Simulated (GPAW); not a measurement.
# Angle-resolved view of monolayer Bi2Te3

How far below the vacuum do the levels of monolayer Bi2Te3 lie, and where along the normal do they sit? Spin–orbit coupling is left out of the bands unless a step names it.

Calculated with GPAW 26.7.0; DFT, PBEsol, PAW datasets of GPAW, plane waves, scalar-relativistic.

## Step 1: Set-up

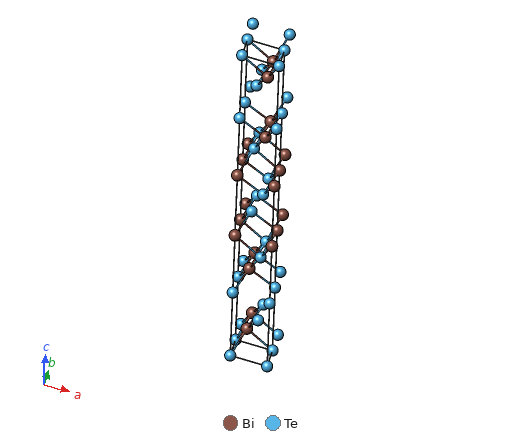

The starting structure, seen slightly off an axis (bismuth brown, tellurium blue). 1×2×1 cells are drawn. This picture shows the conventional cell, with its axes. Bonds to atoms that aren't drawn are left out. Some periodic images of atoms are drawn too.

Structure file:

```
Bi Te
1.0
     2.19300    1.26613   10.16567
    -2.19300    1.26613   10.16567
     0.00000   -2.53226   10.16567
Bi Te
2 3
Direct
  0.60000 0.60000 0.60000
  0.40000 0.40000 0.40000
  0.79050 0.79050 0.79050
  0.20950 0.20950 0.20950
  0.00000 0.00000 0.00000
```

## Step 2: The crystal that the slab is cut from

The crystal itself, as given and without relaxation, is the reference for what the surface changes.

run.py reads:

```python
import json
import numpy as np
from ase import Atoms
from ase.parallel import paropen
from gpaw import GPAW, PW, FermiDirac, Mixer, MixerDif, setup_paths

setup_paths.insert(0, '.')
atoms = Atoms(['Bi', 'Bi', 'Te', 'Te', 'Te'],
              cell=[[2.193, 1.266129, 10.165667], [-2.193, 1.266129, 10.165667], [0.0, -2.532258, 10.165667]],
              scaled_positions=[[0.6, 0.6, 0.6], [0.4, 0.4, 0.4], [0.7905, 0.7905, 0.7905], [0.2095, 0.2095, 0.2095], [0.0, 0.0, 0.0]],
              pbc=(True, True, True))
params = dict(mode=PW(420),
              xc='PBEsol',
              kpts={'size': (8, 8, 8), 'gamma': True},
              occupations=FermiDirac(0.02),
              nbands=-12,
              maxiter=200,
              txt='gs.txt')
atoms.calc = calc = GPAW(**params)
atoms.get_potential_energy()
ef = calc.get_fermi_level()
nk, ns = len(calc.get_ibz_k_points()), calc.get_number_of_spins()
out = dict(free=atoms.get_potential_energy(force_consistent=True), ef=ef, nel=calc.get_number_of_electrons(), cell=atoms.cell[:], frac=atoms.get_scaled_positions(wrap=False),
           eig=[[calc.get_eigenvalues(k, s) for k in range(nk)] for s in range(ns)], forces=atoms.get_forces(apply_constraint=False))
out['site_potential'] = calc.get_atomic_electrostatic_potentials()
dense = calc.fixed_density(kpts={'size': (10, 10, 10), 'gamma': True}, txt='dos.txt')
out['eig_dense'] = [[dense.get_eigenvalues(k, s) for k in range(len(dense.get_ibz_k_points()))] for s in range(ns)]
dos = dense.dos(shift_fermi_level=False)
e = ef + np.arange(-30, 12, 0.05)
out['e'], out['dos'] = e - ef, dos.raw_dos(e, width=0.1)
with paropen('out.json', 'w') as f:
    json.dump(out, f, default=lambda a: a.tolist())
```

Launch:

```bash
gpaw-setup -f PBEsol Bi > setup.log
gpaw-setup -f PBEsol Te > setup.log
OMP_NUM_THREADS=1 mpirun -n 4 gpaw python run.py > run.log
```

Output:

```text
__  _  _
 | _ |_)|_||  |
 |__||  | ||/\| - 26.7.0

units:  Angstrom and eV
cores:  4
OpenMP: True

Versions:

Paths:

Git-hashes:

OMP_NUM_THREADS: 1

Environment variables:
  GPAW_CPUPY:          False
  GPAW_DEBUG:          False
  GPAW_MPI_BACKEND:    cgpaw
  GPAW_MPI_OPTIONS:    None
  GPAW_NO_C_EXTENSION: False
  GPAW_NO_GPU_MPI:     False
  GPAW_TRACE:          False
  GPAW_USE_GPUS:       False

Input parameters:
  mode=PW(ecut=420.0),
  kpts=MonkhorstPack(size=(8, 8, 8), gamma=True),
  maxiter=200,
  nbands=-12,
  occupations=Occupations(name='fermi-dirac', width=0.02, fixmagmom=False),
  xc=XC(name='PBEsol')

Diagonalizing LCAO Hamiltonian
Converting LCAO to pw mode

       Te

       Bi

       Bi

       Te

       Te

Atoms  # Å, Bohr magnetons
|   | symbol |        x |         y |         z |    initial magnetic moments |
|---|--------|----------|-----------|-----------|-----------------------------|
| 0 |     Bi | 0.000000 |  0.000000 | 18.298201 | ( 0.0000,  0.0000,  0.0000) |
| 1 |     Bi | 0.000000 | -0.000000 | 12.198800 | ( 0.0000,  0.0000,  0.0000) |
| 2 |     Te | 0.000000 |  0.000000 | 24.107879 | ( 0.0000,  0.0000,  0.0000) |
| 3 |     Te | 0.000000 | -0.000000 |  6.389122 | ( 0.0000,  0.0000,  0.0000) |
| 4 |     Te | 0.000000 |  0.000000 |  0.000000 | ( 0.0000,  0.0000,  0.0000) |

Unit cell  # Å
| periodic |         x |         y |         z |   lengths |    angles |
|----------|-----------|-----------|-----------|-----------|-----------|
|      yes |  2.193000 |  1.266129 | 10.165667 | 10.476312 | 24.166109 |
|      yes | -2.193000 |  1.266129 | 10.165667 | 10.476312 | 24.166109 |
|      yes |  0.000000 | -2.532258 | 10.165667 | 10.476312 | 24.166111 |

Number of symmetries: 4
Symmetry operations  # r_c * U_cc + t_c -> r_c
|   | kind |            matrix            |
|---|------|------------------------------|
| 0 |  E   |  1, 0, 0,  0, 1, 0,  0, 0, 1 |
| 1 |  σ   |  0, 1, 0,  1, 0, 0,  0, 0, 1 |
| 2 |  C2  |  0,-1, 0, -1, 0, 0,  0, 0,-1 |
| 3 |  i   | -1, 0, 0,  0,-1, 0,  0, 0,-1 |

BZ-sampling:
  Number of BZ points: 512
  Number of IBZ points: 150

  Monkhorst-Pack size: [8, 8, 8]
  Monkhorst-Pack shift: [0.0625, 0.0625, 0.0625]

K-points  # in reciprocal-cell coordinates
|     |                                coordinates |     weight |
|-----|--------------------------------------------|------------|
|   0 | (  0.00000000,   0.00000000,   0.00000000) | 0.00195312 |
|   1 | (  0.00000000,   0.00000000,   0.12500000) | 0.00390625 |
|   2 | (  0.00000000,   0.00000000,   0.25000000) | 0.00390625 |
|   3 | (  0.00000000,   0.00000000,   0.37500000) | 0.00390625 |
|   4 | (  0.00000000,   0.00000000,   0.50000000) | 0.00195312 |
|   5 | (  0.12500000,  -0.12500000,   0.00000000) | 0.00390625 |
|   6 | (  0.12500000,  -0.12500000,   0.12500000) | 0.00781250 |
|   7 | (  0.12500000,  -0.12500000,   0.25000000) | 0.00781250 |
|   8 | (  0.12500000,  -0.12500000,   0.37500000) | 0.00781250 |
|   9 | (  0.12500000,  -0.12500000,   0.50000000) | 0.00390625 |
| ... |                                            |            |
| 149 | (  0.50000000,   0.50000000,   0.50000000) | 0.00195312 |

Plane wave coefficients: 3352
Cutoff: 420.0 eV

Spin-components: 1 (collinear spins)
Bands:           36
Projectors:      27
Spin-degeneracy: 2
Datatype:        complex128

  Storage: CPU
  Wave functions: 289_008_000 bytes (72_252_000 per core)
  Projectors: 200_700_000 bytes (50_175_000 per core)

Parallelization:
  kpt:    4
  domain: 1
  band:   1

Density:
  Valence electrons: 48.0
  Components: 1
  Grid points: [50 50 50]
  Charge: 0.0  # |e|

Potential:
  Grid points: [50 50 50]

species:
  Bi:
    name:    Bismuth
    Z:       83.0
    valence: 15
    core:    68
    charge:  0.0  # [|e|]
    compensation charges:
      type: gauss
      rc: 0.38  # [Å]
      lmax: 2
    cutoffs:
      filter: 2.23  # [Å]
      core: 2.33  # [Å]
    projectors
    | kind |    occ | energy [eV] | rcut [Å] |
    |------|--------|-------------|----------|
    |   6s |  2.000 |     -14.443 |    1.286 |
    |   6p |  3.000 |      -4.606 |    1.275 |
    |   5d | 10.000 |     -27.097 |    1.349 |
    |    s |        |      12.769 |    1.286 |
    |    p |        |      22.605 |    1.275 |
    |    d |        |       0.114 |    1.349 |

    Using partial waves for Bi as LCAO basis

  Te:
    name:    Tellurium
    Z:       52.0
    valence: 6
    core:    46
    charge:  0.0  # [|e|]
    compensation charges:
      type: gauss
      rc: 0.36  # [Å]
      lmax: 2
    cutoffs:
      filter: 2.09  # [Å]
      core: 3.17  # [Å]
    projectors
    | kind |    occ | energy [eV] | rcut [Å] |
    |------|--------|-------------|----------|
    |   5s |  2.000 |     -15.132 |    1.180 |
    |   5p |  4.000 |      -5.970 |    1.196 |
    |    s |        |      12.080 |    1.180 |
    |    p |        |      21.241 |    1.196 |
    |    d |        |       0.000 |    1.238 |

    Using partial waves for Te as LCAO basis

Reference energy: -1723523.518190  # eV

eigensolver:
  PPCG
  Converge bands: occupied
  niter=2

density mixing:
  MSR1-Mixer
  Pratt-step length: 0.05
  Maximum mixing coefficient: 0.75
  Old densities: 10
  SVD Regularization: 0.005
  Good broyden scale: 1.0
  Trust region scale: 1.0
  Backstep threshold: 4.0
  History deletion threshold: 6.0
  Fourier metric: weight=20.0, sigma=0.015

occupation numbers:
  Fermi-Dirac:
    width: 0.0200  # eV

poisson solver:
  ecut: 3360.0  # eV

xc functional:
  name: PBEsol with 2 nearest neighbor stencil

Initialization done in: 5.613 s

convergence criteria:
- Maximum [total energy] change in last 3 cyles: 0.0005 eV / valence electron
- Maximum integral of absolute [dens]ity change: 0.0001 electrons / valence electron
- Maximum integral of absolute [eigenst]ate change: 4e-08 eV^2 / valence electron
maximum number of iterations: 200

SCF iterations
|iter     |     time |      energy | eigst |  dens |
|---------|----------|-------------|-------|-------|
|iter:   1|       0s |  -22.166719 | -0.14 |       |
|iter:   2|       9s |  -22.146124 | -2.17 | -1.35 |
|iter:   3|      18s |  -22.109570 | -2.66 | -1.41 |
|iter:   4|      26s |  -21.988441 | -3.16 | -1.60 |
|iter:   5|      35s |  -21.982765 | -3.87 | -1.97 |
|iter:   6|      43s |  -21.982627c| -4.46 | -2.44 |
|iter:   7|      52s |  -21.982699c| -5.53 | -3.33 |
|iter:   8|      60s |  -21.982722c| -6.01 | -3.83 |
|iter:   9|      69s |  -21.982723c| -7.11 | -4.53c|
|iter:  10|      73s |  -21.982723c| -7.73c| -4.90c|

Converged in 10 steps
SCF loop duration: 79.752 s (7.975 s/step)
Energy contributions relative to reference atoms: (reference = -1723523.518190)

Energy contributions:
  Kinetic:          50.138130
  Coulomb:         -48.995842
  Zero:             -2.517657
  External:          0.000000
  Xc:              -20.607351
  Entropy:          -0.000006
  Spinorbit:         0.000000
  ----------------------------
  Free energy:     -21.982725
  Extrapolated:    -21.982723

dipole moment: (0.000000, -0.000000, -130.412917)  # |e|*Ang

Fermi level: 5.948
Eigenvalues  # (at kpt = [0.000, 0.000, 0.000])
| band index |      eig [eV] | occ [0-2] |
|------------|---------------|-----------|
|          0 |       -17.482 |     2.000 |
|        ... |               |           |
|         16 |         3.740 |     2.000 |
|         17 |         4.089 |     2.000 |
|         18 |         4.089 |     2.000 |
|         19 |         4.117 |     2.000 |
|         20 |         4.117 |     2.000 |
|         21 |         4.961 |     2.000 |
|         22 |         4.961 |     2.000 |
|         23 |         5.845 |     1.988 |
|         24 |         6.050 |     0.012 |
|         25 |         6.457 |     0.000 |
|         26 |         6.457 |     0.000 |
|         27 |         7.756 |     0.000 |
|         28 |         7.919 |     0.000 |
|         29 |         7.919 |     0.000 |
|         30 |        10.592 |     0.000 |
|         31 |        11.105 |     0.000 |
|        ... |               |           |
|         35 |        12.123 |     0.000 |

Gap: 0.206 eV
Transition (v -> c):
  (s=0, k=0, n=23, [0.00, 0.00, 0.00]) -> (s=0, k=0, n=24, [0.00, 0.00, 0.00])
No difference between direct/indirect transitions

Forces  # eV/Ang
|       x |        y |        z |
|---------|----------|----------|
| 0.00000 |  0.00002 | -0.04545 |  # Bi   0
| 0.00000 | -0.00002 |  0.04545 |  # Bi   1
| 0.00000 | -0.00008 | -0.12451 |  # Te   2
| 0.00000 |  0.00008 |  0.12451 |  # Te   3
| 0.00000 |  0.00000 |  0.00000 |  # Te   4

Force computation time: 0.193  # s

timing:  # [seconds]
  Total:  177.899  # ━━━━━━━━━━━━━━━━━━━━━━━━━━━━━━━━━━━━━━━━━━━━━━━━━━━━━━━━
  Init:     5.405  # ━╸
  SCF:     79.751  # ━━━━━━━━━━━━━━━━━━━━━━━━━
  Forces:   0.193  #

Max RSS: 690.715  # MiB
```

Elapsed: 3 min, on 4 MPI ranks of AMD EPYC 9R45, shared host; 12 min of CPU time.

Numbers from this step:

```yaml
free_energy: -21.98 eV
fermi_energy: 5.948 eV
gap_from_the_dos_mesh: 0.2058 eV
```

The DOS has structure finer than the step of the table below, so its rows give means over 2 eV, whole bins alone (the curve runs from -24 to 5.2 eV). Peaks (eV: height): -23.3: 108.

Table of DOS by E, zero at the valence-band maximum; means over each step:

```
E (eV)  DOS (states/eV/cell)
   -16                     0
   -14                 0.108
   -12                  2.09
   -10                  2.51
    -8                 0.290
    -6                 0.166
    -4                  3.39
    -2                  4.11
     0                  1.96
     2                  3.69
     4                  3.21
```

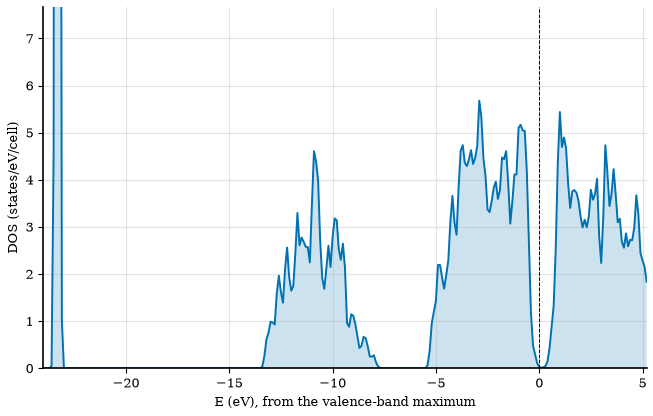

DOS, plotted against E. The peaks of deep states run off the scale.

(Part 1 of 3 ends here.)

[Logs are printed without paths, hosts, clocks, repeated set-up lines and the standing remarks that a program may print on its own settings, such as how far it seeks lower states.]

[Hosts, paths, dates, database ids (printed as entryN), source tags and the programs' standing remarks are cut or masked in the printed files.]

[Maps of the electrostatic potential energy from the unnamed code leave out the sawtooth potential of an applied field or a dipole correction, so their vacuum need not be flat; work functions include it.]
